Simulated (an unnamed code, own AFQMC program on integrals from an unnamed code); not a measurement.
# CH₃B (triplet): quantum Monte Carlo beside coupled cluster as a fragment species, def2-TZVP, part 2 of 2

unnamed code, Gaussian basis, and an in-house AFQMC program on its integrals; all values are calculated; def2-TZVP, frozen cores.

## (8) CCSD(T) on UHF

in.yaml

```yaml
crystal:
  periodic: [false, false, false]
  atoms:
    - {symbol: C, position_ang: [-0.352438, 0.330795, -0.302199]}
    - {symbol: B, position_ang: [-0.120055, -1.005664, 0.435891]}
    - {symbol: H, position_ang: [-1.130800, 0.803755, 0.334216]}
    - {symbol: H, position_ang: [0.507572, 1.022227, -0.311657]}
    - {symbol: H, position_ang: [-0.784079, 0.244287, -1.314051]}
basis:
  gaussian: {orbitals: def2-TZVPP}
magnetization: {spin_polarized: true, initial_magnetization: 2}
correlation: {method: ccsd_t, electrons: outside_noble_gas}
```

Run with:

```sh
$ dft run in.yaml --threads 1 --pin off --events-out ev --progress --plain --max-ram 16896MiB --backend cuda --devices 0, --max-vram 18GiB
```

Standard output (excerpt; [...] marks lines left out):

```text
Functional definition: HF
  name "HF"
  cite "Fock, Z. Phys. 61, 126 (1930) doi:10.1007/BF01340294"
  parent pbe
[...]
605 factors; integrals over basis functions are off by at most 8.7e-4 eV
[...]
mean field -1746.47060901 eV, -64.1816110808 hartree, gradient 4.8e-6 eV, S^2 2.003955; 5 other end points of the search recorded, 0 dependent functions left out
determinant -1746.47060901 eV, -64.1816110808 hartree, with singles and doubles -1753.32907469 eV, -64.4336550457 hartree
determinant -1746.28559764 eV, -64.1748120384 hartree, with singles and doubles -1753.14006050 eV, -64.4267089022 hartree
determinant -1746.47060901 eV, -64.1816110808 hartree, with singles and doubles -1753.24747161 eV, -64.4306561878 hartree
determinant -1746.28559764 eV, -64.1748120384 hartree, with singles and doubles -1753.05807424 eV, -64.4236959627 hartree
2 core orbitals not correlated: weight in the atoms' cores, before any rotation towards them, 1.000 or more for the frozen orbitals, at most 0.000 for the correlated occupied ones
reference -1746.47060901 eV, -64.1816110808 hartree; 6, 4 occupied and 96, 98 virtual orbitals, 605 factors
second order -6.10919792 eV of doubles, -0.00000000 eV of singles
cycle   1  -6.77686341 eV  change   -8.1e-7 eV  update   1.8e-6
perturbative correction -0.24691730 eV, -0.0090740436 hartree
Total energy: -1753.49438973 eV, -64.4397302612 hartree
```

Wall time 3.5 s (1 × NVIDIA H100 80GB HBM3 with 1 thread of AMD EPYC 7R13 (Zen 3), shared host); peak host memory 1.8 GiB.

From the report: ⟨S²⟩ of the determinant 2.004 (pure triplet: 2.00); correlation -7.0238 eV; T1 0.016; largest double amplitude 0.02.

## (9) wB97M-V (unrestricted)

Edit in.yaml of step 8 so:

```diff
@@ -9,4 +9,5 @@
 basis:
-  gaussian: {orbitals: def2-TZVPP}
+  gaussian: {orbitals: def2-TZVP}
 magnetization: {spin_polarized: true, initial_magnetization: 2}
-correlation: {method: ccsd_t, electrons: outside_noble_gas}
+hamiltonian: {xc: {name: wB97M-V}}
+output: {orbitals: {seedname: orbitals}}
```

Run with:

```sh
$ dft run in.yaml --threads 1 --pin off --events-out ev --progress --plain --max-ram 5632MiB --backend cpu
```

Standard output (excerpt; [...] marks lines left out):

```text
Functional definition: wB97M-V
  name "wB97M-V"
  cite "Mardirossian & Head-Gordon, J. Chem. Phys. 144, 214110 (2016) doi:10.1063/1.4952647"
  cite "Becke, J. Chem. Phys. 107, 8554 (1997) doi:10.1063/1.475007"
  cite "Vydrov & Van Voorhis, J. Chem. Phys. 133, 244103 (2010) doi:10.1063/1.3521275"
  # Of w^i u^j: cxij and so on, Table III.
[...]
  gx(w, u) = 1 - cx + cx01*u + cx10*w
  gss(w, u) = css00 + css04*u^4 + css10*w + css20*w^2 + css43*w^4*u^3
  gos(w, u) = cos00 + cos10*w + (cos20 + cos21*u)*w^2 + (cos60 + cos61*u)*w^6
[...]
      + integral(e_c_pw_mod_opposite_spin*gos(b97_w_opposite, b97_u_opposite)) + vv10(b, c)
481 factors; their error is unknown
148 factors; integrals over basis functions are off by at most 1.6e-5 eV
[...]
mean field -1756.58006056 eV, -64.5531265727 hartree, gradient 5.9e-6 eV, S^2 2.001532; 2 other end points of the search recorded, 0 dependent functions left out
reference -1756.58009871 eV, -64.5531279747 hartree; 8, 6 occupied and 72, 74 virtual orbitals, 481 factors
Total energy: -1756.58009871 eV, -64.5531279747 hartree
```

Wall time 8.5 s (1 thread of AMD EPYC 7R13 (Zen 3), shared host); peak memory 1.8 GiB.

From the report: ⟨S²⟩ of the determinant 2.002 (pure triplet: 2.00).

## (10) CCSD(T) on UHF

Edit in.yaml of step 9 so:

```diff
@@ -9,5 +9,4 @@
 basis:
-  gaussian: {orbitals: def2-TZVP}
+  gaussian: {orbitals: "def2-QZVPP.json"}
 magnetization: {spin_polarized: true, initial_magnetization: 2}
-hamiltonian: {xc: {name: wB97M-V}}
-output: {orbitals: {seedname: orbitals}}
+correlation: {method: ccsd_t, electrons: outside_noble_gas}
```

Run with:

```sh
$ dft run in.yaml --threads 1 --pin off --events-out ev --progress --plain --max-ram 16896MiB --backend cuda --devices 0, --max-vram 18GiB
```

Standard output (excerpt; [...] marks lines left out):

```text
Functional definition: HF
  name "HF"
  cite "Fock, Z. Phys. 61, 126 (1930) doi:10.1007/BF01340294"
  parent pbe
[...]
1207 factors; integrals over basis functions are off by at most 8.4e-4 eV
[...]
mean field -1746.55014087 eV, -64.1845338227 hartree, gradient 6.2e-6 eV, S^2 2.003994; 5 other end points of the search recorded, 0 dependent functions left out
determinant -1746.55014087 eV, -64.1845338227 hartree, with singles and doubles -1753.81855510 eV, -64.4516431190 hartree
determinant -1746.36549728 eV, -64.1777482960 hartree, with singles and doubles -1753.62940442 eV, -64.4446919596 hartree
determinant -1746.55014087 eV, -64.1845338227 hartree, with singles and doubles -1753.64726740 eV, -64.4453484123 hartree
determinant -1746.36549728 eV, -64.1777482960 hartree, with singles and doubles -1753.45922927 eV, -64.4384381383 hartree
2 core orbitals not correlated: weight in the atoms' cores, before any rotation towards them, 1.000 or more for the frozen orbitals, at most 0.000 for the correlated occupied ones
reference -1746.55014087 eV, -64.1845338227 hartree; 6, 4 occupied and 196, 198 virtual orbitals, 1207 factors
second order -6.50817136 eV of doubles, -0.00000000 eV of singles
cycle   1  -7.09712700 eV  change   -4.7e-7 eV  update   2.3e-6
perturbative correction -0.27234411 eV, -0.0100084614 hartree
Total energy: -1753.91961198 eV, -64.4553568909 hartree
```

Wall time 7.5 s (1 × NVIDIA H100 80GB HBM3 with 1 thread of AMD EPYC 7R13 (Zen 3), shared host); peak host memory 1.8 GiB.

From the report: ⟨S²⟩ of the determinant 2.004 (pure triplet: 2.00); correlation -7.3695 eV; T1 0.016; largest double amplitude 0.02.

## (11) B2PLYP (unrestricted)

Edit in.yaml of step 10 so:

```diff
@@ -9,4 +9,5 @@
 basis:
-  gaussian: {orbitals: "def2-QZVPP.json"}
+  gaussian: {orbitals: def2-TZVP}
 magnetization: {spin_polarized: true, initial_magnetization: 2}
-correlation: {method: ccsd_t, electrons: outside_noble_gas}
+hamiltonian: {xc: {name: B2PLYP}}
+correlation: {electrons: outside_noble_gas}
```

Run with:

```sh
$ dft run in.yaml --threads 1 --pin off --events-out ev --progress --plain --max-ram 5632MiB --backend cpu
```

Standard output (excerpt; [...] marks lines left out):

```text
Functional definition: B2PLYP
  name "B2PLYP"
  cite "Grimme, J. Chem. Phys. 124, 034108 (2006) doi:10.1063/1.2148954"
  cite "Becke, Phys. Rev. A 38, 3098 (1988) doi:10.1103/PhysRevA.38.3098"
  cite "Lee, Yang & Parr, Phys. Rev. B 37, 785 (1988) doi:10.1103/PhysRevB.37.785"
[...]
538 factors; integrals over basis functions are off by at most 1.3e-3 eV
[...]
mean field -1753.98171587 eV, -64.4576391667 hartree, gradient 4.9e-6 eV, S^2 2.002666; 2 other end points of the search recorded, 0 dependent functions left out
2 core orbitals not correlated: weight in the atoms' cores, before any rotation towards them, 1.000 or more for the frozen orbitals, at most 0.000 for the correlated occupied ones
reference -1753.98184451 eV, -64.4576438942 hartree; 6, 4 occupied and 72, 74 virtual orbitals, 538 factors
second order -7.24194932 eV of doubles, -0.00000000 eV of singles
Total energy: -1755.93717083 eV, -64.5295008109 hartree
```

Wall time 2.2 s (1 thread of AMD EPYC 7R13 (Zen 3), shared host); peak memory 1.8 GiB.

From the report: ⟨S²⟩ of the determinant 2.003 (pure triplet: 2.00).

## (12) Phaseless AFQMC, CISD trial on UHF

It reads the integrals that the CCSD(T) run on this determinant wrote.

Run with:

```sh
$ afqmc ham --method phaseless --trial cisd --walkers 2300 --populations 20 --least-time 60 --time-step 0.005 --steps-per-block 50 --equilibration-blocks 28 --max-blocks 4000 --target-error 0.00019 --factor-cut 1e-05 --start spin_pure --seed 8217 --release-times 0.24,0.51,0.99,1.62,2.4 --release-step 0.03 --release-every 3 --taylor-order 6
```

Standard output:

```text
orbitals 78  electrons 6 4  factors 538 of 538
reference energy -64.18060623 Eh
CCSD correlation -0.24243517 Eh in 11 cycles, weight of the determinant in the CISD state 0.9035
energy of the start -64.422993 Eh
 block  time / (1/Eh)  mean weight  energy / Eh
     1     0.250  0.9998  -64.421623
     2     0.500  0.9999  -64.424849
     3     0.750  0.9998  -64.427099
     4     1.000  1.0004  -64.428222
     5     1.250  0.9997  -64.429420
     6     1.500  1.0001  -64.429988
     7     1.750  0.9999  -64.431142
     8     2.000  0.9999  -64.431898
     9     2.250  1.0001  -64.431797
    10     2.500  1.0001  -64.431910
    13     3.250  1.0002  -64.431001
    17     4.250  0.9996  -64.432583
    21     5.250  1.0002  -64.432170
    25     6.250  1.0002  -64.431837
    29     7.250  1.0000  -64.432485
    33     8.250  1.0000  -64.433474
    37     9.250  0.9997  -64.432628
    41    10.250  0.9999  -64.432531
    45    11.250  1.0001  -64.432565
    49    12.250  0.9996  -64.432456
    53    13.250  1.0000  -64.432146
    57    14.250  1.0000  -64.432768
    61    15.250  0.9999  -64.431653
    65    16.250  1.0000  -64.433009
    69    17.250  1.0001  -64.433184
    73    18.250  1.0002  -64.432547
    77    19.250  1.0001  -64.432139
    81    20.250  1.0004  -64.431986
    85    21.250  1.0002  -64.433275
    89    22.250  1.0007  -64.433157
    93    23.250  1.0000  -64.431739
    97    24.250  1.0000  -64.433519
   101    25.250  1.0006  -64.432900
   105    26.250  1.0001  -64.433108
   109    27.250  0.9999  -64.431758
   113    28.250  0.9997  -64.432053
   117    29.250  0.9999  -64.432153
   121    30.250  1.0003  -64.432054
   125    31.250  0.9999  -64.432325
   129    32.250  0.9997  -64.432247
   133    33.250  1.0003  -64.432479
   137    34.250  1.0001  -64.432379
   141    35.250  1.0001  -64.433733
   145    36.250  1.0002  -64.432564
   149    37.250  0.9998  -64.431754
   153    38.250  1.0000  -64.432629
   157    39.250  0.9999  -64.431834
   161    40.250  1.0007  -64.433357
   165    41.250  1.0000  -64.433739
   169    42.250  1.0003  -64.433545
   173    43.250  1.0000  -64.432826
   177    44.250  1.0002  -64.432207
   181    45.250  1.0004  -64.432860
   185    46.250  1.0001  -64.432902
   189    47.250  0.9998  -64.432866
error from the spread of 20 populations
released: time / (1/Eh)  energy / Eh  error  mean overlap
  0.24  -64.432625  0.000064  0.9979
  0.51  -64.432657  0.000169  0.9954
  0.99  -64.432723  0.000078  0.9916
  1.62  -64.432196  0.000548  0.9883
  2.40  -64.432181  0.000506  0.9910
energy -64.432584 +/- 0.000091 Eh
```

Hardware: 1 × NVIDIA H100 80GB HBM3 with 2 threads of AMD EPYC 7R13 (Zen 3), shared host.

Energy -1753.2999 ± 0.0025 eV. Caveats: constraint bias not in the error.

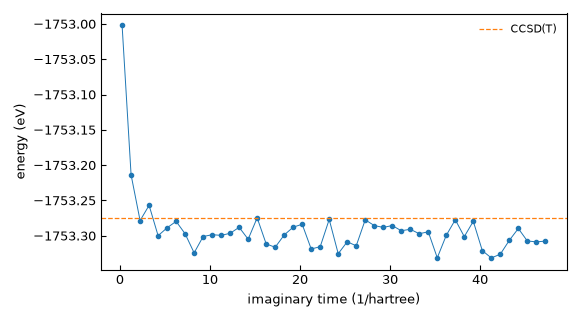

Block energies along the walk.

## (13) AFQMC on the ladder

On the UHF determinant, counted from CCSDT(Q) (a yardstick, not exact):

```tsv
level	energy (eV)	from CCSDT(Q) (meV)	statistical error (meV)
HF	-1746.4433	+6861.7	
MP2	-1752.3390	+965.9	
CCSD	-1753.0403	+264.7	
CCSD(T)	-1753.2753	+29.6	
CCSDT(Q)	-1753.3049	0.0	
Phaseless AFQMC, CISD trial, step 0.005, 2300 walkers	-1753.2999	+5.0	2.5
```

The functionals' totals stand on their own zeros and serve differences with other points: PBE -1755.094 eV; r2SCAN -1756.868 eV; PBE0 -1755.535 eV; B3LYP -1758.077 eV; wB97M-V -1756.580 eV; B2PLYP -1755.937 eV.

## (14) Results

This closing draws on all 2 parts.

```
                                        quantity           value
                    CCSD(T) on UHF from CCSDT(Q)       +29.6 meV
Phaseless AFQMC, CISD trial on UHF from CCSDT(Q)  +5.0 ± 2.5 meV
```

In words: On UHF the phaseless walk with the CISD trial lies +5.0 meV from CCSDT(Q), within three error bars. Error bars are statistical and leave out the constraint, the time step and what remains of the start.
